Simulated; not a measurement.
# CH₃BTe: a spread of methods and bases, part 2 of 2

Gaussian basis; the settings change from run to run.

## 7. CCSD(T)/STO-3G

Set apart from the defaults: high accuracy.

The input, in.yaml:

```yaml
crystal:
  periodic: [false, false, false]
  atoms:
    - {symbol: B, position_ang: [-0.477120, -0.596765, -0.476774]}
    - {symbol: C, position_ang: [0.185566, 0.585506, 0.206764]}
    - {symbol: Te, position_ang: [1.047855, -1.405625, 0.710519]}
    - {symbol: H, position_ang: [-1.326512, -0.941475, -1.224930]}
    - {symbol: H, position_ang: [0.886465, 1.223060, -0.324486]}
    - {symbol: H, position_ang: [-0.274153, 1.071300, 1.062707]}
basis:
  gaussian: {orbitals: STO-3G}
hamiltonian: {xc: {name: HF}}
correlation: {method: ccsd_t}
accuracy: high
```

On the command line:

```sh
$ dft run in.yaml --threads 2 --pin off --events-out ev --progress --plain --max-ram 4352MiB
```

Standard output:

```text
Functional definition: HF
  name "HF"
  cite "Fock, Z. Phys. 61, 126 (1930) doi:10.1007/BF01340294"
  parent pbe
  exchange = exact_x
  correlation = 0
621 factors; integrals over basis functions are off by at most 4.9e-9 eV
mean field evaluation 1: about -179881.5500 eV, gradient 2.2e1 eV
mean field evaluation 2: about -179881.6228 eV, gradient 2.1e1 eV
mean field evaluation 4: about -179884.0169 eV, gradient 1.8e0 eV
mean field evaluation 8: about -179884.0384 eV, gradient 4.8e-2 eV
mean field evaluation 16: about -179883.3301 eV, gradient 1.3e1 eV
mean field -179884.03845164 eV, -6610.6164833174 hartree, gradient 2.3e-8 eV, S^2 0.000000; 0 other end points of the search recorded, 0 dependent functions left out
20 core orbitals not correlated: weight in the atoms' cores, before any rotation towards them, 1.000 or more for the frozen orbitals, at most 0.000 for the correlated occupied ones
reference -179884.03845164 eV, -6610.6164833174 hartree; 13, 13 occupied and 7, 7 virtual orbitals, 621 factors
second order -3.39313063 eV of doubles, -0.00000000 eV of singles
cycle   1  -3.84982819 eV  change   -4.6e-1 eV  update   1.0e-1
cycle   2  -4.11774223 eV  change   -2.7e-1 eV  update   3.6e-2
cycle   3  -4.22524902 eV  change   -1.1e-1 eV  update   2.4e-2
cycle   4  -4.22753120 eV  change   -2.3e-3 eV  update   7.9e-3
cycle   5  -4.22429828 eV  change    3.2e-3 eV  update   2.8e-3
cycle   6  -4.22275905 eV  change    1.5e-3 eV  update   9.3e-4
cycle   7  -4.22271145 eV  change    4.8e-5 eV  update   2.3e-4
cycle   8  -4.22280549 eV  change   -9.4e-5 eV  update   6.5e-5
cycle   9  -4.22279740 eV  change    8.1e-6 eV  update   2.2e-5
cycle  10  -4.22278958 eV  change    7.8e-6 eV  update   7.4e-6
cycle  11  -4.22279149 eV  change   -1.9e-6 eV  update   2.1e-6
cycle  12  -4.22279171 eV  change   -2.2e-7 eV  update   5.9e-7
cycle  13  -4.22279166 eV  change    4.8e-8 eV  update   1.8e-7
cycle  14  -4.22279147 eV  change    1.9e-7 eV  update   6.5e-8
cycle  15  -4.22279143 eV  change    4.1e-8 eV  update   2.9e-8
cycle  16  -4.22279012 eV  change    1.3e-6 eV  update   2.4e-7
cycle  17  -4.22278989 eV  change    2.3e-7 eV  update   1.0e-7
cycle  18  -4.22278982 eV  change    6.4e-8 eV  update   2.9e-8
cycle  19  -4.22278981 eV  change    1.7e-8 eV  update   8.3e-9
cycle  20  -4.22278980 eV  change    4.4e-9 eV  update   2.0e-9
cycle  21  -4.22278980 eV  change   8.4e-10 eV  update  7.4e-10
perturbative correction -0.11541222 eV, -0.0042413210 hartree
Total energy: -179888.37665367 eV, -6610.7759093012 hartree
```

Wall time 0.66 s (2 threads of Arm Neoverse V1, shared host).

T1 0.021.

## 8. PBE-QIDH/def2-mTZVP

Set apart from the defaults: atoms shaken by 0.08 Å, relativity set to scalar.

The input, in.yaml:

```yaml
crystal:
  periodic: [false, false, false]
  atoms:
    - {symbol: B, position_ang: [-0.448556, -0.515196, -0.497154]}
    - {symbol: C, position_ang: [0.220386, 0.558455, 0.208110]}
    - {symbol: Te, position_ang: [0.978457, -1.425032, 0.658435]}
    - {symbol: H, position_ang: [-1.224374, -0.952291, -1.162717]}
    - {symbol: H, position_ang: [1.029583, 1.154062, -0.400380]}
    - {symbol: H, position_ang: [-0.341170, 1.079301, 1.027721]}
basis:
  gaussian: {orbitals: def2-mTZVP}
hamiltonian: {xc: {name: PBE-QIDH}, pseudopotentials: {relativity: scalar}}
output: {forces: true}
```

The command is unchanged.

Standard output:

```text
Functional definition: PBE-QIDH
  name "PBE-QIDH"
  cite "Brémond, Sancho-García, Pérez-Jiménez & Adamo, J. Chem. Phys. 141, 031101 (2014) doi:10.1063/1.4890314"
  cite "Perdew, Burke & Ernzerhof, Phys. Rev. Lett. 77, 3865 (1996) doi:10.1103/PhysRevLett.77.3865"
  parameter a = 3^(-1/3)
  parameter c = 1/3
  exchange = (1 - a)*pbe_x + a*exact_x
  correlation = (1 - c)*pbe_c + c*(mp2_os + mp2_ss)
875 factors; integrals over basis functions are off by at most 1.0e-3 eV
mean field evaluation 1: about -9038.2474 eV, gradient 3.1e1 eV
mean field evaluation 2: about -9038.3777 eV, gradient 3.1e1 eV
mean field evaluation 4: about -9040.9270 eV, gradient 3.2e0 eV
mean field evaluation 8: about -9040.9655 eV, gradient 8.4e-2 eV
mean field evaluation 16: about -9040.9656 eV, gradient 4.1e-5 eV
mean field -9040.96564166 eV, -332.2493591445 hartree, gradient 8.8e-6 eV, S^2 0.000000; 0 other end points of the search recorded, 0 dependent functions left out
6 core orbitals not correlated: weight in the atoms' cores, before any rotation towards them, 1.000 or more for the frozen orbitals, at most 0.000 for the correlated occupied ones
reference -9040.96565273 eV, -332.2493595513 hartree; 13, 13 occupied and 64, 64 virtual orbitals, 875 factors
second order -11.78535247 eV of doubles, -0.00000000 eV of singles
the calculation of the forces begins
Total energy: -9044.89410356 eV, -332.3937274563 hartree
Relativity: scalar
Atom 0 at    -0.448556    -0.515196    -0.497154 Å, force    -0.119146    -1.058319    -0.320211 eV/Å
Atom 1 at     0.220386     0.558455     0.208110 Å, force     1.536610     3.402250    -0.048346 eV/Å
Atom 2 at     0.978457    -1.425032     0.658435 Å, force     0.917093    -0.894986     0.879606 eV/Å
Atom 3 at    -1.224374    -0.952291    -1.162717 Å, force    -1.512552    -0.348718    -1.297506 eV/Å
Atom 4 at     1.029583     1.154062    -0.400380 Å, force    -1.887306    -0.821751     1.661899 eV/Å
Atom 5 at    -0.341170     1.079301     1.027721 Å, force     1.065301    -0.278476    -0.875442 eV/Å
Dipole moment:    -0.082364     0.216051    -0.066610 e Å
```

Run time: 4.9 s. Hardware: 2 threads of Arm Neoverse V1, shared host.

Largest force 3.733 eV/Å, dipole 1.16 D.

## 9. HSE06/def2-TZVPP

Options: unrestricted orbitals, atoms shaken by 0.03 Å, D4 dispersion, high accuracy.

The input, in.yaml:

```yaml
crystal:
  periodic: [false, false, false]
  atoms:
    - {symbol: B, position_ang: [-0.503857, -0.580904, -0.443917]}
    - {symbol: C, position_ang: [0.174765, 0.599193, 0.211289]}
    - {symbol: Te, position_ang: [1.068444, -1.423089, 0.736290]}
    - {symbol: H, position_ang: [-1.338523, -0.964216, -1.246142]}
    - {symbol: H, position_ang: [0.870373, 1.217810, -0.352338]}
    - {symbol: H, position_ang: [-0.255581, 1.122620, 1.051568]}
basis:
  gaussian: {orbitals: def2-TZVPP}
magnetization: {spin_polarized: true, initial_magnetization: 0}
hamiltonian: {xc: {name: HSE06}, dispersion: d4}
accuracy: high
output: {forces: true}
```

Launched as before.

Standard output:

```text
Functional definition: HSE06
  name "HSE06"
  cite "Heyd, Scuseria & Ernzerhof, J. Chem. Phys. 118, 8207 (2003) doi:10.1063/1.1564060"
  cite "Krukau, Vydrov, Izmaylov & Scuseria, J. Chem. Phys. 125, 224106 (2006) doi:10.1063/1.2404663"
  cite "Heyd & Scuseria, J. Chem. Phys. 120, 7274 (2004) doi:10.1063/1.1668634"
  cite "Ernzerhof & Perdew, J. Chem. Phys. 109, 3313 (1998) doi:10.1063/1.476928"
  cite "Perdew, Burke & Ernzerhof, Phys. Rev. Lett. 77, 3865 (1996) doi:10.1103/PhysRevLett.77.3865"
  parent pbe
  parameter a = 0.25
  parameter omega = 0.11/bohr
  # The whole range is PBE's own exchange, as in plane waves. The composition of these papers is wPBEh.
  exchange = pbe_x - a*pbe_x_sr(omega) + a*exact_x_sr(omega)
  correlation = pbe_c
2767 factors; integrals over basis functions are off by at most 3.1e-9 eV
100 factors; integrals over basis functions are off by at most 1.2e-9 eV
mean field evaluation 1: about -9039.5326 eV, gradient 5.0e1 eV
mean field evaluation 2: about -8990.9914 eV, gradient 1.0e2 eV
mean field evaluation 4: about -9053.1136 eV, gradient 5.1e0 eV
mean field evaluation 8: about -9053.2170 eV, gradient 2.0e-1 eV
mean field evaluation 16: about -9053.2172 eV, gradient 2.8e-5 eV
mean field -9053.21715807 eV, -332.6995940680 hartree, gradient 9.1e-8 eV, S^2 0.000000; 0 other end points of the search recorded, 0 dependent functions left out
the calculation of the forces begins
reference -9053.21716135 eV, -332.6995941885 hartree; 19, 19 occupied and 135, 135 virtual orbitals, 2767 factors
Total energy: -9053.30916984 eV, -332.7029754381 hartree
Atom 0 at    -0.503857    -0.580904    -0.443917 Å, force    -0.107396    -0.559015    -0.401049 eV/Å
Atom 1 at     0.174765     0.599193     0.211289 Å, force     0.232109    -0.183073    -0.192762 eV/Å
Atom 2 at     1.068444    -1.423089     0.736290 Å, force    -0.542227     0.531573    -0.293286 eV/Å
Atom 3 at    -1.338523    -0.964216    -1.246142 Å, force     0.515494     0.295660     0.618420 eV/Å
Atom 4 at     0.870373     1.217810    -0.352338 Å, force    -0.019429    -0.070542     0.018438 eV/Å
Atom 5 at    -0.255581     1.122620     1.051568 Å, force    -0.078551    -0.014603     0.250241 eV/Å
Dipole moment:    -0.068887     0.215591    -0.035916 e Å
```

Run time: 21 s. Hardware: 2 threads of Arm Neoverse V1, shared host; peak memory 0.83 GiB.

Largest force 0.858 eV/Å, dipole 1.10 D, ⟨S²⟩ 0.000.

## 10. LC-wPBE/STO-3G

This run has unrestricted orbitals, a grid of angular degree 11.

The input, in.yaml:

```yaml
crystal:
  periodic: [false, false, false]
  atoms:
    - {symbol: B, position_ang: [-0.477120, -0.596765, -0.476774]}
    - {symbol: C, position_ang: [0.185566, 0.585506, 0.206764]}
    - {symbol: Te, position_ang: [1.047855, -1.405625, 0.710519]}
    - {symbol: H, position_ang: [-1.326512, -0.941475, -1.224930]}
    - {symbol: H, position_ang: [0.886465, 1.223060, -0.324486]}
    - {symbol: H, position_ang: [-0.274153, 1.071300, 1.062707]}
basis:
  gaussian: {orbitals: STO-3G, final_grid: {core_spheres: 5, valence_spheres: 4, degree: 11}}
magnetization: {spin_polarized: true, initial_magnetization: 0}
hamiltonian: {xc: {name: LC-wPBE}}
output: {forces: true}
```

Launched as before.

Standard output:

```text
Functional definition: LC-wPBE
  name "LC-wPBE"
  cite "Vydrov & Scuseria, J. Chem. Phys. 125, 234109 (2006) doi:10.1063/1.2409292"
  cite "Heyd & Scuseria, J. Chem. Phys. 120, 7274 (2004) doi:10.1063/1.1668634"
  cite "Ernzerhof & Perdew, J. Chem. Phys. 109, 3313 (1998) doi:10.1063/1.476928"
  cite "Perdew, Burke & Ernzerhof, Phys. Rev. Lett. 77, 3865 (1996) doi:10.1103/PhysRevLett.77.3865"
  parent pbe
  parameter omega = 0.4/bohr
  exchange = pbe_x_sr(omega) + exact_x_lr(omega)
  correlation = pbe_c
462 factors; integrals over basis functions are off by at most 7.0e-5 eV
151 factors; integrals over basis functions are off by at most 2.5e-6 eV
mean field evaluation 1: about -179933.2559 eV, gradient 1.5e1 eV
mean field evaluation 2: about -179934.0163 eV, gradient 1.4e1 eV
mean field evaluation 4: about -179935.5460 eV, gradient 2.4e-1 eV
mean field evaluation 8: about -179935.4309 eV, gradient 8.1e-3 eV
mean field -179935.43095100 eV, -6612.5051228338 hartree, gradient 4.8e-5 eV, S^2 0.000000; 0 other end points of the search recorded, 0 dependent functions left out
the calculation of the forces begins
reference -179935.43095101 eV, -6612.5051228340 hartree; 33, 33 occupied and 7, 7 virtual orbitals, 462 factors
Total energy: -179935.43095101 eV, -6612.5051228340 hartree
Atom 0 at    -0.477120    -0.596765    -0.476774 Å, force     0.323292    -1.223450     0.136246 eV/Å
Atom 1 at     0.185566     0.585506     0.206764 Å, force     0.817471    -1.071985     0.567672 eV/Å
Atom 2 at     1.047855    -1.405625     0.710519 Å, force    -1.279602     1.312185    -0.927050 eV/Å
Atom 3 at    -1.326512    -0.941475    -1.224930 Å, force     0.353566     0.340240     0.332893 eV/Å
Atom 4 at     0.886465     1.223060    -0.324486 Å, force     0.034439     0.339895    -0.224691 eV/Å
Atom 5 at    -0.274153     1.071300     1.062707 Å, force    -0.249165     0.303116     0.114930 eV/Å
Dipole moment:    -0.165143     0.277173    -0.107846 e Å
```

Wall time 1 s (2 threads of Arm Neoverse V1, shared host).

Largest force 2.054 eV/Å, dipole 1.63 D, ⟨S²⟩ 0.000.

## 11. The runs in one table

```tsv
level	charge	multiplicity	geometry	functions	energy (eV)	time
r2SCAN50/STO-3G	0	1	relaxed	40	-179964.527	1.1 s
revPBE0/x2c-TZVPPall	0	1	relaxed	164	-186630.036	5.5 s
B3LYP5/def2-SVP	0	1	relaxed	69	-9051.868	3.3 s
B3LYP5/STO-3G	0	1	scaled	40	-179945.246	0.65 s
B97M-V/def2-mTZVP	0	1	relaxed	83	-9055.084	6.5 s
CCSD(T)/STO-3G	0	1	relaxed	40	-179888.377	0.66 s
PBE-QIDH/def2-mTZVP	0	1	shaken	83	-9044.894	4.9 s
HSE06/def2-TZVPP	0	1	shaken	154	-9053.309	21 s
LC-wPBE/STO-3G	0	1	relaxed	40	-179935.431	1 s
```

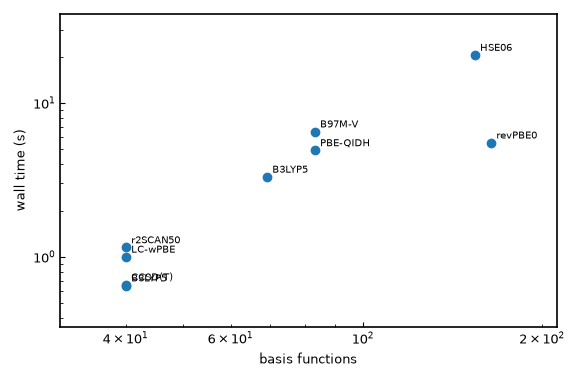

Wall time against the number of basis functions (shared host).

## 12. Outcome

What follows sums up all 2 parts.

```
                                         quantity                   value
                                             runs                       9
                                         quickest   B3LYP5/STO-3G, 0.65 s
                                          slowest  HSE06/def2-TZVPP, 21 s
spread of total energies, same state and geometry             177578.2 eV
                  dipole, same state and geometry          0.84 to 1.66 D
```

HSE06/def2-TZVPP took 32 times as long as B3LYP5/STO-3G. The jobs differ in tasks and options as well as level. The totals spread over 177578 eV; they can't be compared across methods or bases. Some of these runs are scalar-relativistic and others not, which shifts the totals of all-electron atoms past neon by eV; core potentials, where a basis has them, take the core out of the total altogether. At the PBE0-D4/def2-TZVP geometry and in the same state, runs without warnings or point charges leave forces up to 2.05 eV/Å (LC-wPBE/STO-3G), against 3.7 eV/Å where the atoms were moved. At that geometry and state the dipole changes by 97 % between the lowest and highest value.
